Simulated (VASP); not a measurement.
# TaC: structure and properties in VASP, part 2 of 4

Aim: relax TaC, then compute properties on the relaxed cell. The start is a cell from a database of measured crystal structures.

VASP 6.6.1; PBE with D3(BJ); plane waves and PAW (Ta_pv, C).

Still holding for the runs below: This run has no spin polarisation. Its electron count is odd, so without a moment it is a metal by construction.

So far. Step 2 (Full relaxation (PBE + D3(BJ))): It ends with forces that vanish by symmetry and a pressure of 0.02 GPa. The volume lies +0.2 % from that of the database's start. Step 3 (Density, ELF and potential (PBE + D3(BJ))): In this run the pressure is 0.01 GPa, small enough to go on.

The database entry behind the starting cell differs from later determinations by our own check (0.1 to 0.3 % short, probably kX units), so it need not match the best structure at ambient conditions.

## 4. Band structure (PBE + D3(BJ))

The mesh alone shows little of the dispersion and can miss band extrema, so KPOINTS_OPT adds a path through the symmetry points after the self-consistent cycle.

The input, INCAR:

```
SYSTEM = TaC
PREC = Accurate
ENCUT = 520
EDIFF = 1E-06
NELM = 100
ISMEAR = 0
SIGMA = 0.05
LREAL = .FALSE.
ALGO = Normal
GGA = PE
IVDW = 12
NBANDS = 19
LORBIT = 11
LWAVE = .FALSE.
LCHARG = .FALSE.
KPAR = 2
```

The input, POSCAR:

```
TaC
1.0
    0.0000000000      2.2243448053      2.2243448053
    2.2243448053      0.0000000000      2.2243448053
    2.2243448053      2.2243448053      0.0000000000
Ta C
1 1
Direct
    0.0000000000      0.0000000000      0.0000000000
    0.5000000000      0.5000000000      0.5000000000
```

The input, KPOINTS:

```
Automatic mesh
0
Gamma
9 9 9
0 0 0
```

The input, KPOINTS_OPT:

```
Line mode
16
Line-mode
Reciprocal
  0.00000000   0.00000000   0.00000000 GAMMA
  0.50000000   0.00000000   0.50000000 X

  0.50000000   0.00000000   0.50000000 X
  0.50000000   0.25000000   0.75000000 W

  0.50000000   0.25000000   0.75000000 W
  0.37500000   0.37500000   0.75000000 K

  0.37500000   0.37500000   0.75000000 K
  0.00000000   0.00000000   0.00000000 GAMMA

  0.00000000   0.00000000   0.00000000 GAMMA
  0.50000000   0.50000000   0.50000000 L

  0.50000000   0.50000000   0.50000000 L
  0.62500000   0.25000000   0.62500000 U

  0.62500000   0.25000000   0.62500000 U
  0.50000000   0.25000000   0.75000000 W

  0.50000000   0.25000000   0.75000000 W
  0.50000000   0.50000000   0.50000000 L

  0.50000000   0.50000000   0.50000000 L
  0.37500000   0.37500000   0.75000000 K

  0.62500000   0.25000000   0.62500000 U
  0.50000000   0.00000000   0.50000000 X
```

Potentials, in the order of the species: Ta_pv and C (PBE family, release 64).

Launch:

```
> mpirun -np 2 vasp_std
```

The log of the run:

```text
[... set-up lines as in an earlier step ...]
 entering main loop
       N       E                     dE             d eps       ncg     rms          rms(c)
DAV:   1     0.934871643653E+02    0.93487E+02   -0.72615E+03  1330   0.783E+02
DAV:   2    -0.223950365865E+02   -0.11588E+03   -0.10909E+03  1540   0.244E+02
DAV:   3    -0.256651855747E+02   -0.32701E+01   -0.32318E+01  1508   0.370E+01
DAV:   4    -0.256767038803E+02   -0.11518E-01   -0.11517E-01  1476   0.246E+00
DAV:   5    -0.256767302820E+02   -0.26402E-04   -0.26401E-04  1484   0.122E-01    0.249E+01
DAV:   6    -0.222332887768E+02    0.34434E+01   -0.52305E+00  1585   0.185E+01    0.883E+00
DAV:   7    -0.222098799873E+02    0.23409E-01   -0.40866E-01  1366   0.377E+00    0.615E+00
DAV:   8    -0.221863649034E+02    0.23515E-01   -0.67584E-02  1389   0.194E+00    0.187E+00
DAV:   9    -0.221808490176E+02    0.55159E-02   -0.76875E-03  1411   0.607E-01    0.155E-01
DAV:  10    -0.221808555543E+02   -0.65366E-05   -0.52205E-04  1431   0.185E-01    0.404E-02
DAV:  11    -0.221808498417E+02    0.57125E-05   -0.89906E-06  1407   0.263E-02    0.158E-02
DAV:  12    -0.221808478444E+02    0.19973E-05   -0.13803E-06  1122   0.836E-03    0.326E-03
DAV:  13    -0.221808477696E+02    0.74847E-07   -0.20586E-08   674   0.127E-03
   1 F= -.23104722E+02 E0= -.23103843E+02  d E =-.175799E-02
 Start KPOINTS_OPT (optional k-point list driver)
k-point batch [1-35\160]
       N       E                     dE             ncg
DAV:   1    -0.902729153717E+03   -0.19468E+05     1330
DAV:   2    -0.478528913902E+04   -0.38826E+04     1558
DAV:   3    -0.488299085274E+04   -0.97702E+02     1476
DAV:   4    -0.488330864676E+04   -0.31779E+00     1498
DAV:   5    -0.488330950512E+04   -0.85836E-03     1449
DAV:   6    -0.488330951001E+04   -0.48876E-05     1469
DAV:   7    -0.488330951005E+04   -0.38866E-07     1140
[...]
k-point batch [141-160\160]
       N       E                     dE             ncg
DAV:   1     0.819686820661E+04   -0.14103E+05      760
DAV:   2     0.597902551337E+04   -0.22178E+04      895
DAV:   3     0.592314933342E+04   -0.55876E+02      854
DAV:   4     0.592297359467E+04   -0.17574E+00      802
DAV:   5     0.592297312770E+04   -0.46697E-03      828
DAV:   6     0.592297312501E+04   -0.26868E-05      856
DAV:   7     0.592297312499E+04   -0.24368E-07      650
```

It took 14 s on 2 MPI ranks of AMD EPYC 9R14 (Zen 4), shared host; peak memory 0.27 GiB.

From OUTCAR (step 4):

```text
The static configuration has the point symmetry O_h .

 Found     35 irreducible k-points:

   k-points           NKPTS =     35   k-points in BZ     NKDIM =     35   number of bands    NBANDS=     19

   NELECT =      15.0000    total number of electrons

 E-fermi :   8.3992

 k-point     1 :       0.0000    0.0000    0.0000
  band No.  band energies     occupation
    ...
      6       7.0874      2.00000
      7       7.0874      2.00000
      8       7.9849      2.00000
      9       7.9849      2.00000
     10       7.9849      2.00000
     11       9.0889      0.00000
     12       9.0889      0.00000
     13      15.0843      0.00000
     14      18.4915      0.00000
     15      21.4066      0.00000
    ...

 k-point     2 :       0.1111    0.0000    0.0000
  band No.  band energies     occupation
    ...
      5       5.7056      2.00000
      6       6.1802      2.00000
      7       6.1802      2.00000
      8       7.6873      2.00000
      9       7.6873      2.00000
     10       8.6726      0.00000
     11      10.9861      0.00000
     12      10.9861      0.00000
     13      15.7232      0.00000
     14      19.3478      0.00000
    ...

 Edisp (eV)   -0.92387

  Total       0.00262     0.00262     0.00262     0.00000     0.00000     0.00000
  in kB       0.19096     0.19096     0.19096     0.00000     0.00000     0.00000
  external pressure =        0.19 kB  Pullay stress =        0.00 kB

 POSITION                                       TOTAL-FORCE (eV/Angst)
 -----------------------------------------------------------------------------------
      0.00000      0.00000      0.00000         0.000000     -0.000000     -0.000000
      2.22434      2.22434      2.22434        -0.000000      0.000000      0.000000
 -----------------------------------------------------------------------------------
    total drift:                                0.000000     -0.000000     -0.000000

  FREE ENERGIE OF THE ION-ELECTRON SYSTEM (eV)
  ---------------------------------------------------
  free  energy   TOTEN  =       -23.1047216436 eV

  energy  without entropy=      -23.1029636525  energy(sigma->0) =      -23.10384265

[... 8 parts as in an earlier step ...]

[... 5 further parts left out ...]
```

Spin-orbit coupling is off here; with elements this heavy it splits and shifts levels by tenths of an eV or more.

This step gave:

```yaml
scf_cycles: 13
bands: 19
pressure: 0.01910 GPa
```

Electronic bands along the path, in eV, zero at the Fermi level; # counts the bands kept:

| point | #1 | #2 | #3 | #4 | #5 | #6 | #7 |
| --- | --- | --- | --- | --- | --- | --- | --- |
| Γ | -1.31 | -1.31 | -1.31 | -0.41 | -0.41 | -0.41 | 0.69 |
| X | -4.57 | -4.54 | -1.71 | -1.71 | 2.66 | 4.15 | 4.15 |
| W | -5.26 | -4.96 | -4.96 | 1.67 | 1.67 | 4.16 | 5.04 |
| K | -5.88 | -4.86 | -3.80 | -0.57 | 3.20 | 4.05 | 6.36 |
| Γ | -1.31 | -1.31 | -1.31 | -0.41 | -0.41 | -0.41 | 0.69 |
| L | -8.72 | -5.46 | -5.46 | 2.77 | 2.77 | 3.77 | 5.46 |
| U | -5.88 | -4.86 | -3.80 | -0.57 | 3.20 | 4.05 | 6.36 |
| W | -5.26 | -4.96 | -4.96 | 1.67 | 1.67 | 4.16 | 5.04 |
| L | -8.72 | -5.46 | -5.46 | 2.77 | 2.77 | 3.77 | 5.46 |
| K | -5.88 | -4.86 | -3.80 | -0.57 | 3.20 | 4.05 | 6.36 |
| jump to U | -5.88 | -4.86 | -3.80 | -0.57 | 3.20 | 4.05 | 6.36 |
| X | -4.57 | -4.54 | -1.71 | -1.71 | 2.66 | 4.15 | 4.15 |

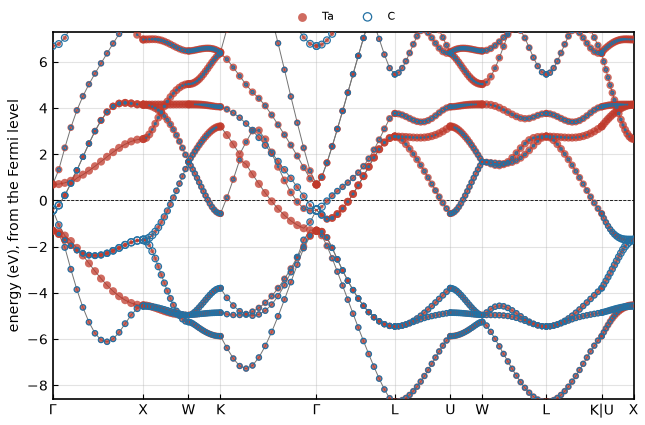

Electronic bands along the path; dots are coloured as in the legend, and their area grows with the weight.

There is no gap at this level.

## 5. Total and projected DOS (PBE + D3(BJ))

A density of states needs more k-points than a total energy; ISMEAR = -5 takes tetrahedra, and LORBIT projects the states on the PAW spheres. The mesh is finer than in the run before.

Edit INCAR of step 4 so:

```diff
@@ -5,3 +5,3 @@
 NELM = 100
-ISMEAR = 0
+ISMEAR = -5
 SIGMA = 0.05
@@ -16 +16,2 @@
 KPAR = 2
+NEDOS = 2001
```

POSCAR is that of step 4.

The input, KPOINTS:

```
Automatic mesh
0
Gamma
13 13 13
0 0 0
```

Launch:

```
> mpirun -np 2 vasp_std
```

The log of the run:

```text
[... set-up lines as in an earlier step ...]
 entering main loop
       N       E                     dE             d eps       ncg     rms          rms(c)
DAV:   1     0.924664625732E+02    0.92466E+02   -0.71231E+03  3208   0.772E+02
DAV:   2    -0.225537693280E+02   -0.11502E+03   -0.10888E+03  3632   0.247E+02
DAV:   3    -0.256624997936E+02   -0.31087E+01   -0.30729E+01  3551   0.363E+01
DAV:   4    -0.256731806606E+02   -0.10681E-01   -0.10668E-01  3540   0.236E+00
DAV:   5    -0.256732070903E+02   -0.26430E-04   -0.26403E-04  3520   0.119E-01    0.249E+01
DAV:   6    -0.222479586369E+02    0.34252E+01   -0.51557E+00  3837   0.185E+01    0.886E+00
DAV:   7    -0.222197398669E+02    0.28219E-01   -0.40249E-01  3283   0.377E+00    0.625E+00
DAV:   8    -0.221967679601E+02    0.22972E-01   -0.69652E-02  3338   0.196E+00    0.187E+00
DAV:   9    -0.221911400400E+02    0.56279E-02   -0.78389E-03  3402   0.602E-01    0.152E-01
DAV:  10    -0.221911471503E+02   -0.71103E-05   -0.54566E-04  3468   0.190E-01    0.446E-02
DAV:  11    -0.221911400579E+02    0.70924E-05   -0.10687E-05  3402   0.279E-02    0.150E-02
DAV:  12    -0.221911380848E+02    0.19731E-05   -0.16610E-06  2794   0.888E-03    0.383E-03
DAV:  13    -0.221911379901E+02    0.94679E-07   -0.22070E-08  1641   0.129E-03
   1 F= -.23115012E+02 E0= -.23115012E+02  d E =0.000000E+00
 -----------------------------------------------------------------------------
|                                                                             |
|           W    W    AA    RRRRR   N    N  II  N    N   GGGG   !!!           |
|           W    W   A  A   R    R  NN   N  II  NN   N  G    G  !!!           |
|           W    W  A    A  R    R  N N  N  II  N N  N  G       !!!           |
|           W WW W  AAAAAA  RRRRR   N  N N  II  N  N N  G  GGG   !            |
|           WW  WW  A    A  R   R   N   NN  II  N   NN  G    G                |
|           W    W  A    A  R    R  N    N  II  N    N   GGGG   !!!           |
|                                                                             |
|     Tetrahedron method does not include variations of the Fermi             |
|     occupations, so forces and stress will be inaccurate. We suggest        |
|     using a different smearing scheme ISMEAR = 1 or 2 for metals in         |
|     relaxations.                                                            |
|                                                                             |
 -----------------------------------------------------------------------------
```

The job ended after 10 s (2 MPI ranks; peak memory 0.29 GiB; 19 s of CPU time).

From OUTCAR (step 5):

```text
   k-points           NKPTS =     84   k-points in BZ     NKDIM =     84   number of bands    NBANDS=     19

   NELECT =      15.0000    total number of electrons

 E-fermi :   8.4813

 k-point     1 :       0.0000    0.0000    0.0000
  band No.  band energies     occupation
    ...
      6       7.0997      2.00000
      7       7.0997      2.00000
      8       7.9560      2.00000
      9       7.9560      1.98953
     10       7.9560      2.77370
     11       9.1022      0.00000
     12       9.1022      0.00000
     13      15.0679      0.00000
     14      18.4959      0.00000
     15      21.4484      0.00000
    ...

 Edisp (eV)   -0.92387

  Total      -0.03046    -0.03046    -0.03046     0.00000     0.00000     0.00000
  in kB      -2.21746    -2.21746    -2.21746     0.00000     0.00000     0.00000
  external pressure =       -2.22 kB  Pullay stress =        0.00 kB

 POSITION                                       TOTAL-FORCE (eV/Angst)
 -----------------------------------------------------------------------------------
      0.00000      0.00000      0.00000         0.000000     -0.000000      0.000000
      2.22434      2.22434      2.22434        -0.000000      0.000000     -0.000000
 -----------------------------------------------------------------------------------
    total drift:                                0.000000     -0.000000     -0.000000

  FREE ENERGIE OF THE ION-ELECTRON SYSTEM (eV)
  ---------------------------------------------------
  free  energy   TOTEN  =       -23.1150118641 eV

  energy  without entropy=      -23.1150118641  energy(sigma->0) =      -23.11501186

[... 6 parts as in an earlier step ...]

[... 10 further parts left out ...]
```

With tetrahedra the forces and stress of a metal are not exact derivatives of the energy.

This step gave:

| Property | Result |
| --- | --- |
| irreducible k-points | 84 |
| free energy (TOTEN) | -23.12 eV |
| Fermi energy | 8.481 eV |
| pressure | -0.2217 GPa |
| DOS at the Fermi level | 0.6227 states/eV/cell |

The density of states has structure finer than the step of the table below, so its rows give means over 1 eV, whole bins alone (the curve runs from -12.0 to 7.96 eV). Peaks (eV: height): total -5.0: 6.38, 3.4: 2.31, 4.0: 3.37, 7.7: 1.58; Ta d -5.0: 1.70, 2.7: 1.52, 3.4: 1.53, 4.0: 2.76; C p -5.0: 1.40, 3.4: 0.281; Ta p -11.4: 0.0783, -5.0: 0.608, 7.7: 0.0881; Ta s -7.2: 0.0842, 3.4: 0.09, 5.1: 0.0727, 7.0: 0.0818.

States under -12.0 eV and over 8.0 eV are left out. Density of states against energy, zero at the Fermi level; means over each step; values in states/eV/cell:

| energy (eV) | total | Ta d | C p | Ta p | Ta s | C s |
| --- | --- | --- | --- | --- | --- | --- |
| -11 | 0.420 | 0.0349 | 0.00235 | 0.0326 | 0.00882 | 0.182 |
| -10 | 1.1e-4 | 0 | 0 | 0 | 0 | 0 |
| -9 | 0.0115 | 0.00211 | 0.00196 | 1.2e-4 | 0.00178 | 2.6e-4 |
| -8 | 0.255 | 0.0496 | 0.0458 | 0.00521 | 0.0339 | 0.00615 |
| -7 | 0.732 | 0.157 | 0.147 | 0.0227 | 0.0750 | 0.0161 |
| -6 | 0.686 | 0.153 | 0.152 | 0.0353 | 0.0460 | 0.0125 |
| -5 | 2.73 | 0.873 | 0.630 | 0.164 | 0.00959 | 0.0108 |
| -4 | 1.04 | 0.364 | 0.257 | 0.0357 | 0.00488 | 0.00457 |
| -3 | 0.459 | 0.139 | 0.131 | 0.0193 | 0.00190 | 0.00178 |
| -2 | 0.279 | 0.0842 | 0.0749 | 0.0138 | 0.00120 | 9.1e-4 |
| -1 | 0.521 | 0.234 | 0.0899 | 0.0129 | 0.00535 | 0.00325 |
| 0 | 0.629 | 0.338 | 0.0824 | 0.00725 | 0.00796 | 0.00476 |
| 1 | 0.882 | 0.524 | 0.0982 | 0.00568 | 0.0124 | 0.00862 |
| 2 | 1.17 | 0.782 | 0.107 | 0.00593 | 0.0127 | 0.0116 |
| 3 | 1.77 | 1.25 | 0.166 | 0.00860 | 0.0338 | 0.0121 |
| 4 | 1.51 | 1.10 | 0.150 | 0.0121 | 0.0316 | 0.0130 |
| 5 | 0.588 | 0.325 | 0.0719 | 0.0157 | 0.0367 | 0.0226 |
| 6 | 0.617 | 0.301 | 0.0743 | 0.0244 | 0.0343 | 0.0389 |
| 7 | 1.07 | 0.497 | 0.0949 | 0.0498 | 0.0536 | 0.113 |

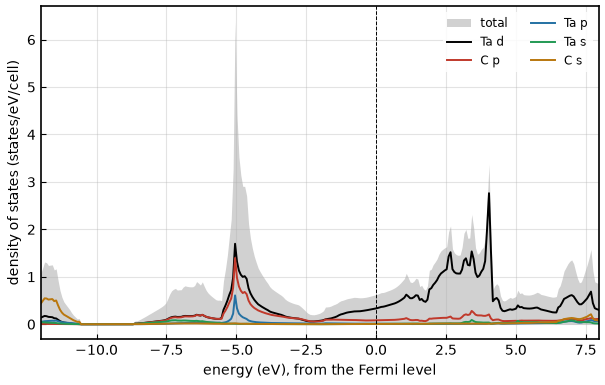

Density of states, plotted against energy.

The finer mesh and the other smearing move the Fermi level by +0.08 eV from the 9×9×9 run, one measure of the sampling error in the zero of the bands above. Of the states within 0.3 eV of the Fermi level, the largest shares in the PAW spheres are Ta d 54 % and C p 13 %. The rest lies in smaller channels or between the spheres.

(Continued in part 3 of 4.)

[Lines on the potential files, build, host, timing and source positions are cut from VASP's logs without a mark.]

[Logs are printed without paths, hosts, clocks, repeated set-up lines and the standing remarks that a program may print on its own settings, such as how far it seeks lower states.]

[Hosts, paths, dates, database ids (printed as entryN), source tags and the programs' standing remarks are cut or masked in the printed files.]

[A measured line is paired with the nearest computed mode of its activity, which favours agreement.]

[In band tables of VASP the shares of atoms and orbitals are scaled to a sum of 1 inside the atoms' spheres.]
